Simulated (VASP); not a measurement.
# TlBiSe₂: electron bands

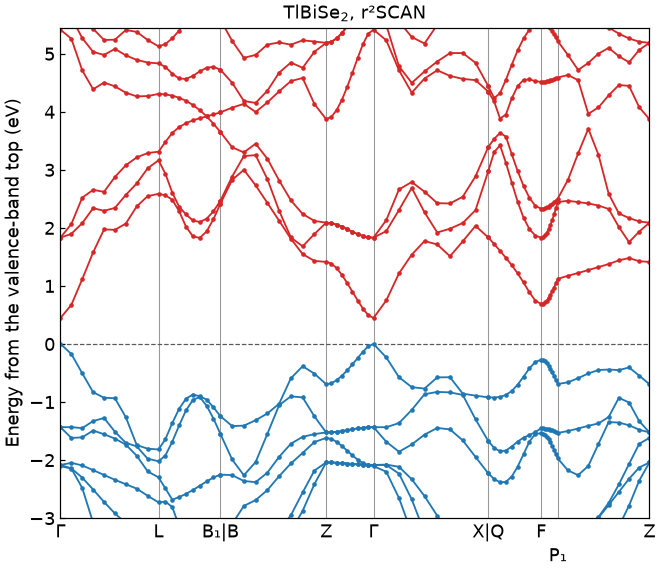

TlBiSe₂ (space group R3̄m, No. 166), with a = 4.282 Å and c = 22.755 Å. These bands were calculated in VASP with the r²SCAN functional (a plane-wave cutoff of 350 eV and 6 × 6 × 6 k-points). Dots are the computed points. Zero is the top of the valence band.

Both band edges lie at Γ on this path. The smallest gap on the path, 0.45 eV, is a vertical one to within 0.01 eV. Spin–orbit coupling is left out; with Bi and Tl in the crystal it would split and shift some of these bands, gaps included.

| point | highest filled (eV) | lowest empty (eV) | difference (eV) |
| --- | --- | --- | --- |
| Γ | 0.00 | 0.45 | 0.45 |
| L | −1.82 | 2.58 | 4.40 |
| B₁ | −1.24 | 2.41 | 3.66 |
| B | −1.24 | 2.41 | 3.66 |
| Z | −0.70 | 1.41 | 2.11 |
| X | −0.92 | 1.83 | 2.75 |
| Q | −0.92 | 1.83 | 2.75 |
| F | −0.27 | 0.69 | 0.96 |
| P₁ | −0.69 | 1.12 | 1.81 |

Cost of the run (VASP, SCF and bands, r2SCAN, TlBiSe2, 4 atoms, k-mesh 6×6×6, cutoff 350 eV): 15 min of wall time on 4 MPI ranks of Intel Xeon Platinum 8488C (Sapphire Rapids), shared host.
